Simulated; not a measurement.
# Bond lengths in In₀.₅₃₁Ga₀.₄₆₉As

A zinc-blende alloy, In₀.₅₃₁Ga₀.₄₆₉As, in a cell of 128 atoms, relaxed to a mean lattice constant of 5.979 Å. Calculated with the PBE functional (a plane-wave cutoff of 420 eV and 2 × 2 × 1 k-points). The mixed sites were filled with the most evenly mixed of several hundred random fillings, and cell and atoms were relaxed.

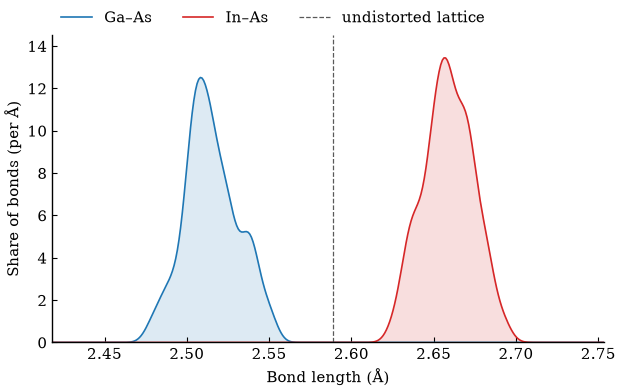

Ga–As bonds average 2.515 Å and In–As bonds 2.659 Å. On the undistorted lattice of this size all of them would measure 2.589 Å (dashed). X-ray diffraction sees that mean lattice; the bonds keep much of their own lengths by bending the angles. The curves are smoothed by 0.005 Å.

Run time: 20 s on 1 × NVIDIA GB200 with 32 threads of Arm Neoverse V2, shared host (cell relaxation, PBE, In17Ga15As32, 128 atoms, k-mesh 2×2×1, cutoff 420 eV).
